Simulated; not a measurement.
# C2H7BCl3N: single points with varied inputs, part 2 of 2

Gaussian basis; the settings change from run to run. The steps go on from the part before.

## (7) HSE06/aug-pcseg-2

Set apart from the defaults: charge -1, multiplicity 2, D4 dispersion.

File in.yaml:

```yaml
crystal:
  periodic: [false, false, false]
  atoms:
    - {symbol: C, position_ang: [-0.407218, 0.195040, 1.385038]}
    - {symbol: N, position_ang: [-0.279745, -0.245218, -0.021059]}
    - {symbol: C, position_ang: [0.887033, -1.141643, -0.170106]}
    - {symbol: B, position_ang: [-0.305267, 0.978303, -1.093846]}
    - {symbol: Cl, position_ang: [-0.277613, 0.201608, -2.755776]}
    - {symbol: Cl, position_ang: [-1.888958, 1.863685, -0.821504]}
    - {symbol: Cl, position_ang: [1.158232, 2.023613, -0.772950]}
    - {symbol: H, position_ang: [-1.302274, 0.801872, 1.489607]}
    - {symbol: H, position_ang: [-0.458576, -0.678981, 2.034849]}
    - {symbol: H, position_ang: [0.466998, 0.793803, 1.633014]}
    - {symbol: H, position_ang: [-1.116883, -0.775389, -0.262018]}
    - {symbol: H, position_ang: [0.796279, -1.973356, 0.529054]}
    - {symbol: H, position_ang: [1.785365, -0.567261, 0.047527]}
    - {symbol: H, position_ang: [0.929724, -1.505376, -1.192930]}
basis:
  gaussian: {orbitals: aug-pcseg-2}
total_charge: -1
magnetization: {spin_polarized: true, initial_magnetization: 1}
hamiltonian: {xc: {name: HSE06}, dispersion: d4}
output: {forces: true}
```

Run with:

```
$ dft run in.yaml --threads 4 --pin off --events-out ev --progress --plain --max-ram 11315MiB
```

Standard output:

```text
Functional definition: HSE06
  name "HSE06"
  cite "Heyd, Scuseria & Ernzerhof, J. Chem. Phys. 118, 8207 (2003) doi:10.1063/1.1564060"
  cite "Krukau, Vydrov, Izmaylov & Scuseria, J. Chem. Phys. 125, 224106 (2006) doi:10.1063/1.2404663"
  cite "Heyd & Scuseria, J. Chem. Phys. 120, 7274 (2004) doi:10.1063/1.1668634"
  cite "Ernzerhof & Perdew, J. Chem. Phys. 109, 3313 (1998) doi:10.1063/1.476928"
  cite "Perdew, Burke & Ernzerhof, Phys. Rev. Lett. 77, 3865 (1996) doi:10.1103/PhysRevLett.77.3865"
  parent pbe
  parameter a = 0.25
  parameter omega = 0.11/bohr
  # The whole range is PBE's own exchange, as in plane waves. The composition of these papers is wPBEh.
  exchange = pbe_x - a*pbe_x_sr(omega) + a*exact_x_sr(omega)
  correlation = pbe_c
2246 factors; their error is unknown
209 factors; integrals over basis functions are off by at most 1.5e-6 eV
mean field evaluation 1: about -41905.3719 eV, gradient 3.4e1 eV
mean field evaluation 2: about -41901.7627 eV, gradient 4.4e1 eV
mean field evaluation 4: about -41909.3349 eV, gradient 4.4e0 eV
mean field evaluation 8: about -41913.7424 eV, gradient 8.9e-1 eV
mean field evaluation 16: about -41911.7393 eV, gradient 2.2e-2 eV
mean field evaluation 32: about -41911.6927 eV, gradient 8.0e-1 eV
mean field evaluation 64: about -41911.7006 eV, gradient 1.5e0 eV
mean field -41911.73933745 eV, -1540.2280118541 hartree, gradient 2.0e-5 eV, S^2 0.750038; 10 other end points of the search recorded, 0 dependent functions left out
the calculation of the forces begins
reference -41911.73939072 eV, -1540.2280138118 hartree; 42, 41 occupied and 453, 454 virtual orbitals, 2246 factors
Total energy: -41912.15252942 eV, -1540.2431963787 hartree
Atom 0 at    -0.407218     0.195040     1.385038 Å, force     0.028730     0.010359     0.017289 eV/Å
Atom 1 at    -0.279745    -0.245218    -0.021059 Å, force     0.111448     0.344837    -0.203457 eV/Å
Atom 2 at     0.887033    -1.141643    -0.170106 Å, force     0.030486     0.008754     0.015594 eV/Å
Atom 3 at    -0.305267     0.978303    -1.093846 Å, force    -0.018817    -0.397101     0.325650 eV/Å
Atom 4 at    -0.277613     0.201608    -2.755776 Å, force     0.001776     0.055597    -0.158935 eV/Å
Atom 5 at    -1.888958     1.863685    -0.821504 Å, force    -0.075235     0.135245    -0.066330 eV/Å
Atom 6 at     1.158232     2.023613    -0.772950 Å, force     0.101073     0.166527    -0.058954 eV/Å
Atom 7 at    -1.302274     0.801872     1.489607 Å, force    -0.019649    -0.044904     0.027256 eV/Å
Atom 8 at    -0.458576    -0.678981     2.034849 Å, force    -0.024676     0.012508    -0.016793 eV/Å
Atom 9 at     0.466998     0.793803     1.633014 Å, force     0.009313    -0.031929     0.012027 eV/Å
Atom 10 at    -1.116883    -0.775389    -0.262018 Å, force    -0.106798    -0.198141     0.081323 eV/Å
Atom 11 at     0.796279    -1.973356     0.529054 Å, force    -0.014864     0.002222    -0.028999 eV/Å
Atom 12 at     1.785365    -0.567261     0.047527 Å, force    -0.006548    -0.015500     0.031192 eV/Å
Atom 13 at     0.929724    -1.505376    -1.192930 Å, force    -0.016240    -0.048473     0.023138 eV/Å
Dipole moment:     0.282188     1.964669    -1.453329 e Å
```

Wall time 7.7 min (4 threads of Arm Neoverse V2, shared host); peak memory 3.7 GiB.

Largest force 0.514 eV/Å, ⟨S²⟩ 0.750.

## (8) B97/def2-mTZVP

Set apart from the defaults: high accuracy, the search for lower states set to light.

in.yaml: that of step 7 with these lines changed.

```diff
@@ -18,6 +18,5 @@
 basis:
-  gaussian: {orbitals: aug-pcseg-2}
-total_charge: -1
-magnetization: {spin_polarized: true, initial_magnetization: 1}
-hamiltonian: {xc: {name: HSE06}, dispersion: d4}
-output: {forces: true}
+  gaussian: {orbitals: def2-mTZVP}
+hamiltonian: {xc: {name: B97}}
+accuracy: high
+scf: {lower_state_search: light}
```

Same command.

Standard output:

```text
Functional definition: B97
  name "B97"
  cite "Becke, J. Chem. Phys. 107, 8554 (1997) doi:10.1063/1.475007"
  parameter cx = 0.1943
  parameter cx0 = 0.8094
  parameter cx1 = 0.5073
  parameter cx2 = 0.7481
  parameter css0 = 0.1737
  parameter css1 = 2.3487
  parameter css2 = -2.4868
  parameter cos0 = 0.9454
  parameter cos1 = 0.7471
  parameter cos2 = -4.5961
  exchange = spin_sum(e_x_unif_s*poly(b97_u_x, cx0, cx1, cx2)) + cx*exact_x
  correlation = spin_sum(e_c_pw_same_spin*poly(b97_u_same, css0, css1, css2))
      + integral(e_c_pw_opposite_spin*poly(b97_u_opposite, cos0, cos1, cos2))
3404 factors; integrals over basis functions are off by at most 2.1e-8 eV
mean field evaluation 1: about -41915.3915 eV, gradient 5.5e1 eV
mean field evaluation 2: about -41912.3937 eV, gradient 6.5e1 eV
mean field evaluation 4: about -41921.9750 eV, gradient 3.2e0 eV
mean field evaluation 8: about -41922.2266 eV, gradient 3.4e-1 eV
mean field evaluation 16: about -41922.2268 eV, gradient 2.2e-5 eV
mean field -41922.22684895 eV, -1540.6134207929 hartree, gradient 1.8e-8 eV, S^2 0.000000; 0 other end points of the search recorded, 0 dependent functions left out
reference -41922.22685143 eV, -1540.6134208840 hartree; 41, 41 occupied and 122, 122 virtual orbitals, 3404 factors
Total energy: -41922.22685143 eV, -1540.6134208840 hartree
```

Wall time 23 s (4 threads of Arm Neoverse V2, shared host); peak memory 1.3 GiB.

## (9) wB97/def2-mTZVP

This run has charge -1, multiplicity 2, high accuracy.

in.yaml: that of step 8 with these lines changed.

```diff
@@ -19,4 +19,6 @@
   gaussian: {orbitals: def2-mTZVP}
-hamiltonian: {xc: {name: B97}}
+total_charge: -1
+magnetization: {spin_polarized: true, initial_magnetization: 1}
+hamiltonian: {xc: {name: wB97}}
 accuracy: high
-scf: {lower_state_search: light}
+output: {forces: true}
```

Launched as before.

Standard output:

```text
Functional definition: wB97
  name "wB97"
  cite "Chai & Head-Gordon, J. Chem. Phys. 128, 084106 (2008) doi:10.1063/1.2834918"
  cite "Becke, J. Chem. Phys. 107, 8554 (1997) doi:10.1063/1.475007"
  parameter omega = 0.4/bohr
  parameter cx1 = 1.13116
  parameter cx2 = -2.74915
  parameter cx3 = 12.0900
  parameter cx4 = -5.71642
  parameter css1 = -2.55352
  parameter css2 = 11.8926
  parameter css3 = -26.9452
  parameter css4 = 17.0927
  parameter cos1 = 3.99051
  parameter cos2 = -17.0066
  parameter cos3 = 1.07292
  parameter cos4 = 8.88211
  # The coefficients of nought are those of the uniform gas.
  exchange = spin_sum(e_x_unif_sr(omega)*poly(b97_u_x, 1, cx1, cx2, cx3, cx4)) + exact_x_lr(omega)
  correlation = spin_sum(e_c_pw_same_spin*poly(b97_u_same, 1, css1, css2, css3, css4))
      + integral(e_c_pw_opposite_spin*poly(b97_u_opposite, 1, cos1, cos2, cos3, cos4))
3404 factors; integrals over basis functions are off by at most 2.1e-8 eV
824 factors; integrals over basis functions are off by at most 8.6e-9 eV
mean field evaluation 1: about -41922.5736 eV, gradient 2.3e1 eV
mean field evaluation 2: about -41924.4164 eV, gradient 1.7e1 eV
mean field evaluation 4: about -41925.7557 eV, gradient 1.3e0 eV
mean field evaluation 8: about -41925.8017 eV, gradient 2.4e-1 eV
mean field evaluation 16: about -41925.8098 eV, gradient 9.0e-3 eV
mean field evaluation 32: about -41925.8099 eV, gradient 3.4e-6 eV
mean field -41925.80985044 eV, -1540.7450936691 hartree, gradient 2.7e-8 eV, S^2 0.750939; 2 other end points of the search recorded, 0 dependent functions left out
the calculation of the forces begins
reference -41925.80984983 eV, -1540.7450936466 hartree; 42, 41 occupied and 121, 122 virtual orbitals, 3404 factors
Total energy: -41925.80984983 eV, -1540.7450936466 hartree
Atom 0 at    -0.407218     0.195040     1.385038 Å, force     0.280094     0.369200    -0.285686 eV/Å
Atom 1 at    -0.279745    -0.245218    -0.021059 Å, force     2.214750     2.109716     0.030705 eV/Å
Atom 2 at     0.887033    -1.141643    -0.170106 Å, force     0.141987     0.510736    -0.119561 eV/Å
Atom 3 at    -0.305267     0.978303    -1.093846 Å, force    -0.157354    -1.050882     0.772323 eV/Å
Atom 4 at    -0.277613     0.201608    -2.755776 Å, force     0.052143     0.154096    -0.473304 eV/Å
Atom 5 at    -1.888958     1.863685    -0.821504 Å, force    -0.210812     0.425712    -0.157496 eV/Å
Atom 6 at     1.158232     2.023613    -0.772950 Å, force     0.423335     0.597714    -0.160997 eV/Å
Atom 7 at    -1.302274     0.801872     1.489607 Å, force    -0.197776    -0.072050     0.059495 eV/Å
Atom 8 at    -0.458576    -0.678981     2.034849 Å, force    -0.247151    -0.474150     0.001155 eV/Å
Atom 9 at     0.466998     0.793803     1.633014 Å, force     0.143284     0.026823     0.061595 eV/Å
Atom 10 at    -1.116883    -0.775389    -0.262018 Å, force    -2.091071    -2.129653     0.089770 eV/Å
Atom 11 at     0.796279    -1.973356     0.529054 Å, force    -0.383714    -0.331741     0.165985 eV/Å
Atom 12 at     1.785365    -0.567261     0.047527 Å, force     0.119690     0.051589     0.089922 eV/Å
Atom 13 at     0.929724    -1.505376    -1.192930 Å, force    -0.087403    -0.187110    -0.073907 eV/Å
Dipole moment:     0.606633     0.517169     0.060177 e Å
```

Run time: 74 s. Hardware: 4 threads of Arm Neoverse V2, shared host; peak memory 1.9 GiB.

Largest force 3.059 eV/Å, ⟨S²⟩ 0.751.

## (10) rPW86-PBE/def2-mTZVPP

Options: D3(BJ) dispersion.

in.yaml: that of step 9 with these lines changed.

```diff
@@ -18,7 +18,3 @@
 basis:
-  gaussian: {orbitals: def2-mTZVP}
-total_charge: -1
-magnetization: {spin_polarized: true, initial_magnetization: 1}
-hamiltonian: {xc: {name: wB97}}
-accuracy: high
-output: {forces: true}
+  gaussian: {orbitals: def2-mTZVPP}
+hamiltonian: {xc: {name: rPW86-PBE}, dispersion: d3bj}
```

Same command.

Standard output:

```text
Functional definition: rPW86-PBE
  name "rPW86-PBE"
  cite "Murray, Lee & Langreth, J. Chem. Theory Comput. 5, 2754 (2009) doi:10.1021/ct900365q"
  cite "Perdew, Burke & Ernzerhof, Phys. Rev. Lett. 77, 3865 (1996) doi:10.1103/PhysRevLett.77.3865"
  parent pbe
  exchange = rpw86_x
  correlation = pbe_c
1888 factors; their error is unknown
mean field evaluation 1: about -41958.8402 eV, gradient 6.9e1 eV
mean field evaluation 2: about -41940.8091 eV, gradient 1.1e2 eV
mean field evaluation 4: about -41969.4059 eV, gradient 6.9e0 eV
mean field evaluation 8: about -41969.4998 eV, gradient 1.8e-1 eV
mean field evaluation 16: about -41969.4644 eV, gradient 4.2e-4 eV
mean field -41969.46438104 eV, -1542.3493680784 hartree, gradient 3.1e-5 eV, S^2 0.000000; 0 other end points of the search recorded, 0 dependent functions left out
reference -41969.46449414 eV, -1542.3493722349 hartree; 41, 41 occupied and 156, 156 virtual orbitals, 1888 factors
Total energy: -41969.95568624 eV, -1542.3674232116 hartree
```

It took 5 s on 4 threads of Arm Neoverse V2, shared host.

## (11) All runs side by side

```
                level  charge  multiplicity  geometry  functions  energy (eV)     time
         BLYP/pcseg-2       0             1   relaxed        320   -42032.548    4.8 s
       r2SCAN/cc-pVTZ       0             1    shaken        320   -41924.642     16 s
     SPW92/def2-TZVPP       0             1   relaxed        348   -41872.078     31 s
     wB97X/def2-TZVPP      -1             2    shaken        348   -41926.272     43 s
      PBE/aug-cc-pVTZ       0             1   relaxed        495   -41908.553      7 s
    HSE06/aug-pcseg-2      -1             2   relaxed        495   -41912.153  7.7 min
       B97/def2-mTZVP       0             1   relaxed        163   -41922.227     23 s
      wB97/def2-mTZVP      -1             2   relaxed        163   -41925.810     74 s
rPW86-PBE/def2-mTZVPP       0             1   relaxed        197   -41969.956      5 s
```

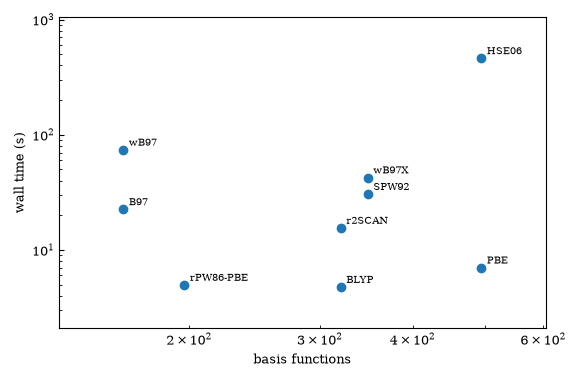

Wall time against the number of basis functions (shared host).

## (12) Outcome

The summary covers parts 1 to 2.

| quantity | value |
| --- | --- |
| runs | 9 |
| quickest | BLYP/pcseg-2, 4.8 s |
| slowest | HSE06/aug-pcseg-2, 7.7 min |
| spread of total energies, same state and geometry | 160.5 eV |
| dipole, same state and geometry | 6.29 to 6.47 D |

In words: HSE06/aug-pcseg-2 took 97 times as long as BLYP/pcseg-2. The jobs differ in tasks and options as well as level. The totals spread over 160 eV; they can't be compared across methods or bases. Some of these runs are scalar-relativistic and others not, which shifts the totals of all-electron atoms past neon by eV; core potentials, where a basis has them, take the core out of the total altogether. At the PBE0-D4/def2-TZVP geometry and in the same state, runs without warnings or point charges leave forces up to 0.68 eV/Å (SPW92/def2-TZVPP), against 4.9 eV/Å where the atoms were moved. At that geometry and state the dipole changes by 3 % between the lowest and highest value.
